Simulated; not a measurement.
Run report: Zr32CN30 (charge +2), geometry relaxation (part 3 of 3)

The same run, continued: Zr32CN30 (defect cell, 63 atoms in the cell, total charge +2); DFT PBE, scalar-relativistic, plane waves, PAW, PAW set soft_1, no spin polarisation; cutoff 420 eV, 1×1×1 k-mesh, Fermi–Dirac smearing of 0.02 eV. The structure derives from an entry of the Crystallography Open Database. It belongs to a series of runs on one base structure; here: end point A relaxed.

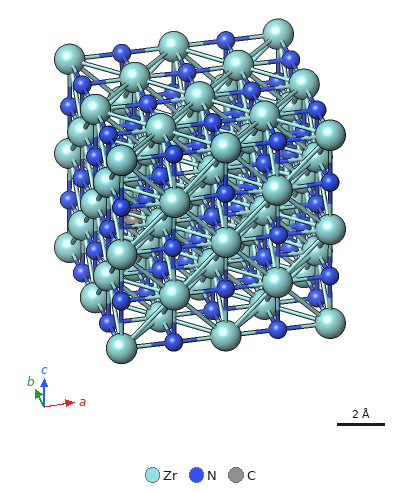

*The geometry at step 4 of the log (ball-and-stick view of the cell of the calculation, seen at an oblique angle).*

**Trajectory as extended XYZ, continued**
```
63
Lattice="9.2200 0.0000 0.0000 0.0000 9.2200 0.0000 0.0000 0.0000 9.2200" Properties=species:S:1:pos:R:3:forces:R:3 step=2 energy=-145793.91843
Zr    4.5628   -0.0168   -0.0144    0.9304  -0.0766   0.1227
N     6.8983    2.3115    2.3227    0.1123   0.0323  -0.1994
Zr    6.9517    2.3025    0.0124   -1.1752  -0.1462  -0.3669
N    -0.0009    4.6211    2.3309   -0.0876  -0.1711  -0.2361
Zr    6.8932    0.0265    2.3197   -0.2812  -1.1399   0.0308
N     0.0265    2.2962    4.6100   -0.2774   0.0444   0.0716
Zr   -0.0041   -0.0047    0.0207    0.0585  -0.5905  -0.4278
N     2.2929    2.2918    2.3164    0.1848   0.1016  -0.1293
Zr    2.2989    2.2782    0.0063    0.3745   0.5222  -0.1132
N     4.6140    4.6011    2.2857    0.0241  -0.2273   0.0183
Zr    4.6379    4.6465    0.0088   -0.5340  -0.3732  -0.2277
N     6.9347    6.9326    2.3167    0.1437  -0.1941  -0.3092
Zr    6.9102    6.8860    0.0313    0.0607   0.6648   0.2565
N    -0.0267    0.0055    2.3257    0.1759  -0.0273  -0.2077
Zr    2.3418   -0.0510    2.3052   -0.3565   0.3214   0.5119
N     4.6481    2.2872    4.6255   -0.3285   0.0889  -0.0323
Zr    4.5733    2.3007    2.3475    0.3144   0.1483  -0.6069
N     6.9276    4.5544    4.5717    0.2300   0.2150   0.2774
Zr    6.8635    4.6204    2.2881    0.3319   0.5898   0.7521
N    -0.0208    6.9035    4.6014   -0.0775   0.1082   0.3197
Zr    4.6068   -0.1240    4.5765    0.2380   1.2858   0.6445
N     6.8640    2.3385    6.9138    0.5738  -0.2896  -0.0835
Zr    6.9286    2.2856    4.6052   -0.4751   0.2086   0.2169
N     0.0061    4.6214    6.9255   -0.0368  -0.1039  -0.2171
Zr    6.9181   -0.0205    6.8894   -0.4421  -0.2002   0.1142
N     0.0063    2.2931   -0.0147   -0.0960   0.0322   0.0551
Zr    0.0195    4.5863    0.0275    0.1301   0.8522  -0.1532
C     2.2960    6.9205    2.3386    0.0519  -0.1261  -0.2345
Zr    2.3240    6.9074    0.0807   -0.1078  -0.1828  -0.6826
N     4.6116    0.0520    2.2508   -0.0491  -0.2288   0.2619
Zr   -0.0163    2.3032    2.2718    0.6670   0.1561   1.0928
N     2.2728    4.5593    4.5941    0.0920   0.0338   0.3047
Zr    2.3440    4.6596    2.3320   -0.0571  -0.2888   0.2031
Zr    4.6001    6.9376    2.3622    0.4257  -0.2773  -0.8119
N     6.9436    0.0283    4.6089   -0.0398  -0.0666  -0.0051
Zr   -0.0067   -0.0234    4.6174    0.2459   0.1080  -0.1303
N     2.2803    2.3003    6.9096    0.3140   0.0094  -0.0144
Zr    2.3775    2.2740    4.6225   -0.8669   0.2228  -0.2193
N     4.6198    4.5576    6.9368   -0.1157   0.0888   0.1568
Zr    4.6547    4.6891    4.6222   -0.5877  -0.7563  -0.1088
N     6.9660    6.9389    6.9792   -0.0731  -0.1658  -0.2182
Zr    6.7517    6.9204    4.6547    1.6079   0.1051  -1.2182
N     0.0342   -0.0095    6.9045   -0.4002   0.0740   0.0068
Zr    2.3397   -0.0462    6.8732   -0.1881  -0.2658  -0.0605
N     4.6076    2.2865    0.0107   -0.0917   0.1540  -0.0830
Zr    4.5804    2.2760    6.9179    0.5578   0.2951  -0.1895
N     6.9285    4.6014   -0.0482   -0.0225   0.1549   0.4298
Zr    6.8996    4.6941    6.8576   -0.5664  -0.7705   0.2020
N     0.0023    6.9004   -0.0302   -0.1328   0.0418   0.1518
Zr    0.0471    6.9237    2.3061   -0.5823  -0.3225   0.3687
N     2.2756    0.0058    4.5918    0.0179   0.1434   0.2184
Zr   -0.0092    4.6200    4.6291    0.1039   0.0199  -0.8505
N     2.3029    6.9150    7.0001   -0.1999  -0.1038  -0.4078
Zr    2.3470    6.9199    4.6352   -0.4308  -0.1711  -0.3593
N     4.6304    0.0071    6.9228   -0.2414   0.1858   0.1949
Zr   -0.0349    2.3403    6.8969    0.5636  -0.5174  -0.1764
N     2.3434    4.6099   -0.0324   -0.1898  -0.0890   0.3211
Zr    2.3360    4.6645    6.8605    0.3802  -0.1205   0.2084
N     4.6324    6.9178   -0.0090   -0.0659  -0.0678  -0.1674
Zr    4.6323    6.9123    6.7980   -0.3735   0.0601   1.0040
N     6.9021   -0.0251    0.0075    0.0711   0.2502  -0.0966
Zr    0.0019    6.8788    6.8547    0.4301   0.6111   0.7091
N     2.2952   -0.0146   -0.0234    0.1387   0.1307   0.1193
63
Lattice="9.2200 0.0000 0.0000 0.0000 9.2200 0.0000 0.0000 0.0000 9.2200" Properties=species:S:1:pos:R:3:forces:R:3 step=3 energy=-145794.69999
Zr    4.6101   -0.0181    0.0059   -0.0304  -0.0341   0.0383
N     6.9130    2.3058    2.3131   -0.0438  -0.0487  -0.0307
Zr    6.9040    2.2989    0.0050    0.0414   0.0425   0.0058
N    -0.0089    4.6058    2.3120    0.0318   0.0046   0.0168
Zr    6.8840   -0.0441    2.3338   -0.0613  -0.0239   0.0747
N    -0.0064    2.3023    4.6222    0.0726   0.0088  -0.1008
Zr    0.0067   -0.0158    0.0039    0.0192   0.0166   0.0145
N     2.3108    2.3014    2.3058    0.0012   0.0156   0.0463
Zr    2.3105    2.3048    0.0002    0.0195  -0.0451   0.0590
N     4.6167    4.5722    2.2852    0.0303  -0.0458  -0.0756
Zr    4.6100    4.6229    0.0098    0.0139   0.0180   0.0314
N     6.9615    6.9058    2.2797    0.0465   0.0864  -0.0482
Zr    6.9033    6.9135    0.0197   -0.0618  -0.0457  -0.0784
N    -0.0052   -0.0009    2.3124   -0.0165  -0.0081   0.0092
Zr    2.3365   -0.0387    2.3309    0.0655  -0.1315   0.0687
N     4.6120    2.3081    4.6173    0.0261  -0.0383  -0.0234
Zr    4.6102    2.3025    2.3148   -0.0333  -0.0122   0.0248
N     6.9457    4.5716    4.6026    0.0653  -0.0063   0.0145
Zr    6.8881    4.6467    2.3358   -0.1541   0.0342   0.0403
N    -0.0049    6.9146    4.6297   -0.0931  -0.0206  -0.1362
Zr    4.6165   -0.0528    4.6150   -0.0262  -0.0163  -0.0758
N     6.9113    2.3006    6.9090   -0.0384   0.0200   0.0163
Zr    6.9034    2.3015    4.6065   -0.0698  -0.0378   0.0483
N    -0.0035    4.6122    6.9065    0.0265   0.0100   0.0321
Zr    6.8771   -0.0516    6.8795   -0.0680  -0.0779  -0.1508
N    -0.0033    2.3003   -0.0012    0.0182   0.0226   0.0045
Zr    0.0057    4.6193    0.0057   -0.0084   0.0077  -0.0203
C     2.3146    6.9123    2.3014   -0.1760   0.0066  -0.0946
Zr    2.3161    6.9123    0.0336    0.0665   0.0036   0.0404
N     4.6196    0.0323    2.2811   -0.0099   0.0379  -0.0389
Zr    0.0066    2.3038    2.3144   -0.0071  -0.0347  -0.0561
N     2.2744    4.5678    4.6150    0.0316  -0.0051  -0.0286
Zr    2.3368    4.6443    2.3340    0.0496   0.1192   0.0777
Zr    4.6129    6.9124    2.3261   -0.0324   0.0006   0.0471
N     6.9451    0.0252    4.6040    0.0927   0.0775  -0.0017
Zr    0.0051   -0.0140    4.6084   -0.0048  -0.0697   0.0300
N     2.3105    2.3030    6.9109   -0.0159  -0.0050  -0.0385
Zr    2.3180    2.2972    4.6085   -0.0013   0.0315   0.0542
N     4.6040    4.5677    6.9510    0.0334   0.0358   0.0213
Zr    4.6130    4.6594    4.6101    0.0129   0.0115   0.0110
N     6.9557    6.9119    6.9549    0.0565   0.0081   0.0674
Zr    6.8550    6.9155    4.5878   -0.0881  -0.0484   0.2741
N    -0.0061   -0.0033    6.9078    0.0629  -0.0472   0.0141
Zr    2.3379   -0.0465    6.8763    0.0553  -0.0405  -0.0022
N     4.6024    2.2992    0.0014    0.1139   0.0317  -0.0452
Zr    4.6105    2.2997    6.9047   -0.0263   0.0044  -0.0656
N     6.9139    4.6143   -0.0041   -0.0449  -0.0300   0.0137
Zr    6.8719    4.6552    6.8760   -0.0370   0.0916  -0.1050
N    -0.0111    6.9112   -0.0164    0.0345   0.0157   0.0465
Zr    0.0446    6.9114    2.3122    0.0044   0.0157   0.0434
N     2.2752    0.0279    4.6167    0.0311   0.0692  -0.0711
Zr    0.0032    4.6202    4.6081    0.0473   0.0681   0.0569
N     2.2780    6.9095    6.9516   -0.0404   0.0430   0.0772
Zr    2.3413    6.9157    4.6024   -0.0300  -0.0478   0.0641
N     4.6057    0.0296    6.9490    0.0173   0.0181   0.0400
Zr   -0.0015    2.3050    6.9080    0.0211  -0.0089  -0.0157
N     2.3142    4.6064   -0.0052    0.0042   0.0032  -0.0739
Zr    2.3420    4.6526    6.8784    0.0200   0.0049  -0.0771
N     4.6236    6.9090   -0.0288   -0.0083   0.0339   0.0082
Zr    4.6073    6.9134    6.8400    0.0653  -0.0338  -0.0251
N     6.9129   -0.0084   -0.0057   -0.0315  -0.0015   0.0403
Zr    0.0125    6.9111    6.8991   -0.0280  -0.0116  -0.0995
N     2.3155    0.0028   -0.0130   -0.0120  -0.0428   0.0056
63
Lattice="9.2200 0.0000 0.0000 0.0000 9.2200 0.0000 0.0000 0.0000 9.2200" Properties=species:S:1:pos:R:3:forces:R:3 step=4 energy=-145794.71954
Zr    4.6111   -0.0181    0.0102    0.0076   0.0043  -0.0049
N     6.9091    2.3016    2.3106   -0.0003   0.0021  -0.0095
Zr    6.9077    2.3020    0.0041   -0.0034  -0.0001  -0.0107
N    -0.0075    4.6072    2.3135   -0.0206  -0.0190  -0.0143
Zr    6.8789   -0.0502    2.3424   -0.0183   0.0180   0.0050
N    -0.0001    2.3024    4.6125   -0.0103  -0.0046   0.0034
Zr    0.0060   -0.0189    0.0050   -0.0015   0.0134  -0.0210
N     2.3100    2.3025    2.3094    0.0076  -0.0057  -0.0103
Zr    2.3141    2.3014    0.0066   -0.0142   0.0113  -0.0281
N     4.6168    4.5694    2.2793   -0.0209   0.0069   0.0115
Zr    4.6110    4.6228    0.0102    0.0000  -0.0141  -0.0152
N     6.9596    6.9124    2.2777   -0.0117  -0.0081  -0.0184
Zr    6.8962    6.9115    0.0127    0.0330   0.0085   0.0126
N    -0.0084   -0.0023    2.3136   -0.0100   0.0097  -0.0135
Zr    2.3372   -0.0478    2.3350    0.0207  -0.0064   0.0215
N     4.6149    2.3038    4.6145    0.0059  -0.0134   0.0002
Zr    4.6091    2.3016    2.3158    0.0152  -0.0054  -0.0186
N     6.9520    4.5708    4.6054    0.0117   0.0111  -0.0112
Zr    6.8773    4.6533    2.3418    0.0042  -0.0034   0.0207
N    -0.0194    6.9123    4.6197   -0.0232  -0.0025   0.0067
Zr    4.6122   -0.0542    4.6114   -0.0005   0.0160  -0.0197
N     6.9100    2.3026    6.9082    0.0070  -0.0063   0.0045
Zr    6.9024    2.3006    4.6087    0.0032   0.0097  -0.0112
N     0.0013    4.6126    6.9085   -0.0219  -0.0026  -0.0070
Zr    6.8708   -0.0517    6.8693    0.0051  -0.0279   0.0076
N     0.0014    2.3025   -0.0024   -0.0141  -0.0067   0.0061
Zr    0.0064    4.6232    0.0051    0.0028  -0.0131  -0.0214
C     2.3003    6.9122    2.2997   -0.0173  -0.0017  -0.0369
Zr    2.3193    6.9124    0.0354   -0.0024  -0.0075   0.0010
N     4.6153    0.0330    2.2792   -0.0001   0.0080   0.0130
Zr    0.0056    2.3022    2.3104    0.0022   0.0047   0.0158
N     2.2781    4.5695    4.6108    0.0271  -0.0006   0.0261
Zr    2.3383    4.6523    2.3357    0.0187   0.0005   0.0202
Zr    4.6097    6.9125    2.3316   -0.0011  -0.0068   0.0014
N     6.9531    0.0312    4.6056    0.0019  -0.0034  -0.0093
Zr    0.0101   -0.0188    4.6099    0.0087   0.0103  -0.0120
N     2.3113    2.3026    6.9087    0.0026  -0.0084  -0.0158
Zr    2.3178    2.3005    4.6071   -0.0297   0.0167   0.0026
N     4.6082    4.5705    6.9523   -0.0188   0.0136   0.0045
Zr    4.6130    4.6584    4.6117   -0.0132  -0.0055  -0.0249
N     6.9616    6.9124    6.9610   -0.0117  -0.0024  -0.0233
Zr    6.8447    6.9130    4.6065    0.0192  -0.0103   0.0203
N     0.0015   -0.0080    6.9082   -0.0209  -0.0004  -0.0018
Zr    2.3453   -0.0489    6.8759    0.0010  -0.0079  -0.0187
N     4.6138    2.3021   -0.0028   -0.0003  -0.0011   0.0016
Zr    4.6090    2.3014    6.8985    0.0103   0.0061   0.0280
N     6.9097    4.6127   -0.0025    0.0083  -0.0037   0.0045
Zr    6.8709    4.6566    6.8685   -0.0011   0.0173   0.0075
N    -0.0090    6.9127   -0.0133   -0.0242  -0.0100  -0.0119
Zr    0.0363    6.9111    2.3136    0.0112   0.0131   0.0311
N     2.2786    0.0332    4.6099    0.0251   0.0021   0.0407
Zr    0.0089    4.6240    4.6093    0.0181  -0.0183  -0.0096
N     2.2755    6.9121    6.9608    0.0171  -0.0025  -0.0494
Zr    2.3363    6.9128    4.6066   -0.0079  -0.0078   0.0119
N     4.6082    0.0319    6.9530   -0.0151  -0.0042  -0.0035
Zr    0.0047    2.3022    6.9041    0.0081   0.0023   0.0279
N     2.3144    4.6058   -0.0134    0.0049  -0.0042   0.0268
Zr    2.3444    4.6530    6.8747    0.0200   0.0084  -0.0109
N     4.6241    6.9122   -0.0261   -0.0247  -0.0041  -0.0013
Zr    4.6086    6.9116    6.8408    0.0121   0.0054   0.0271
N     6.9095   -0.0088   -0.0019    0.0106   0.0067  -0.0002
Zr    0.0142    6.9115    6.8931    0.0071   0.0088   0.0489
N     2.3148   -0.0026   -0.0114    0.0012   0.0147   0.0040
63
Lattice="9.2200 0.0000 0.0000 0.0000 9.2200 0.0000 0.0000 0.0000 9.2200" Properties=species:S:1:pos:R:3:forces:R:3 step=5 energy=-145794.72100
Zr    4.6108   -0.0182    0.0096    0.0005   0.0012   0.0056
N     6.9092    2.3020    2.3099    0.0015   0.0009  -0.0011
Zr    6.9073    2.3020    0.0028    0.0046  -0.0007  -0.0028
N    -0.0090    4.6056    2.3125    0.0006  -0.0015  -0.0005
Zr    6.8773   -0.0491    2.3431   -0.0054  -0.0036   0.0028
N    -0.0010    2.3019    4.6125    0.0064   0.0021  -0.0026
Zr    0.0059   -0.0173    0.0038    0.0028  -0.0006   0.0037
N     2.3105    2.3021    2.3083    0.0004   0.0000   0.0039
Zr    2.3129    2.3020    0.0044   -0.0024   0.0000  -0.0043
N     4.6151    4.5700    2.2801    0.0020  -0.0008  -0.0042
Zr    4.6108    4.6224    0.0097    0.0012  -0.0032   0.0045
N     6.9585    6.9120    2.2761    0.0033   0.0007  -0.0024
Zr    6.8981    6.9119    0.0133   -0.0007  -0.0004  -0.0036
N    -0.0089   -0.0016    2.3127   -0.0006   0.0024  -0.0022
Zr    2.3390   -0.0485    2.3372    0.0001   0.0043  -0.0030
N     4.6159    2.3022    4.6141    0.0002   0.0000  -0.0020
Zr    4.6096    2.3019    2.3143    0.0010   0.0002  -0.0007
N     6.9545    4.5719    4.6047   -0.0019   0.0029   0.0037
Zr    6.8772    4.6532    2.3433   -0.0062   0.0030   0.0031
N    -0.0215    6.9121    4.6207   -0.0037  -0.0007  -0.0073
Zr    4.6126   -0.0536    4.6104    0.0008   0.0041   0.0012
N     6.9106    2.3020    6.9085    0.0004   0.0008   0.0011
Zr    6.9027    2.3018    4.6084   -0.0053   0.0003   0.0012
N    -0.0001    4.6123    6.9081    0.0007   0.0005  -0.0015
Zr    6.8707   -0.0539    6.8687   -0.0031  -0.0012  -0.0037
N     0.0003    2.3019   -0.0018   -0.0007   0.0015   0.0012
Zr    0.0059    4.6213    0.0038    0.0032   0.0009   0.0040
C     2.2979    6.9121    2.2958    0.0098  -0.0009   0.0138
Zr    2.3177    6.9120    0.0339   -0.0009   0.0003  -0.0038
N     4.6151    0.0339    2.2803    0.0021   0.0017  -0.0062
Zr    0.0065    2.3021    2.3110   -0.0036  -0.0010  -0.0030
N     2.2817    4.5697    4.6129   -0.0020   0.0023   0.0027
Zr    2.3391    4.6527    2.3372   -0.0011  -0.0061  -0.0012
Zr    4.6093    6.9121    2.3327   -0.0061  -0.0012  -0.0034
N     6.9543    0.0317    4.6048    0.0014   0.0002   0.0035
Zr    0.0113   -0.0182    4.6089    0.0027   0.0002   0.0023
N     2.3117    2.3019    6.9075    0.0016   0.0011  -0.0016
Zr    2.3167    2.3018    4.6081   -0.0057   0.0008  -0.0019
N     4.6071    4.5719    6.9528    0.0006   0.0010  -0.0027
Zr    4.6124    4.6580    4.6104    0.0039  -0.0066   0.0015
N     6.9615    6.9120    6.9596   -0.0005   0.0005   0.0001
Zr    6.8458    6.9122    4.6072   -0.0012  -0.0021   0.0038
N    -0.0001   -0.0083    6.9081    0.0008  -0.0008  -0.0004
Zr    2.3456   -0.0497    6.8751   -0.0004   0.0010  -0.0048
N     4.6135    2.3019   -0.0032    0.0066   0.0016   0.0058
Zr    4.6104    2.3017    6.9003    0.0008   0.0020   0.0005
N     6.9102    4.6125   -0.0021   -0.0025  -0.0016  -0.0004
Zr    6.8704    4.6581    6.8686   -0.0022  -0.0005  -0.0037
N    -0.0114    6.9118   -0.0136    0.0045   0.0014   0.0050
Zr    0.0356    6.9119    2.3153   -0.0008   0.0001   0.0035
N     2.2816    0.0339    4.6130   -0.0006   0.0011   0.0027
Zr    0.0112    4.6226    4.6089    0.0060  -0.0044   0.0016
N     2.2772    6.9120    6.9568    0.0028   0.0004   0.0011
Zr    2.3356    6.9124    4.6073   -0.0094  -0.0042  -0.0080
N     4.6072    0.0318    6.9527   -0.0005  -0.0001  -0.0019
Zr    0.0046    2.3021    6.9055   -0.0013  -0.0008   0.0043
N     2.3145    4.6055   -0.0110   -0.0006  -0.0002  -0.0007
Zr    2.3459    4.6537    6.8748   -0.0026  -0.0007  -0.0038
N     4.6223    6.9119   -0.0246   -0.0032   0.0011   0.0010
Zr    4.6094    6.9121    6.8434    0.0053  -0.0013  -0.0005
N     6.9102   -0.0085   -0.0021   -0.0014   0.0017  -0.0002
Zr    0.0146    6.9118    6.8960   -0.0005   0.0012   0.0004
N     2.3146   -0.0014   -0.0110   -0.0011  -0.0004   0.0003
```

**Summary**

| quantity | value |
| --- | --- |
| outcome | converged |
| electrons treated | 536 |
| free energy | −145794.7210 eV |
| Fermi energy | 17.725 eV |
| final volume | 783.78 Å³ |
| largest force (length of the vector) at the end | 0.017 eV/Å |
| wall time | 28 s (CPU time 1.7 min) |
| peak memory | 1.1 GiB |

**Notes**

The cell is charged and computed with a neutralising background, so its energy and pressure depend on the cell and aren't those of a real crystal. The k-point mesh may be coarse for a cell of this size, so the results may not be converged.

Hardware: 4 threads of Arm Neoverse V1. The host was shared with other jobs. The program was a development build.
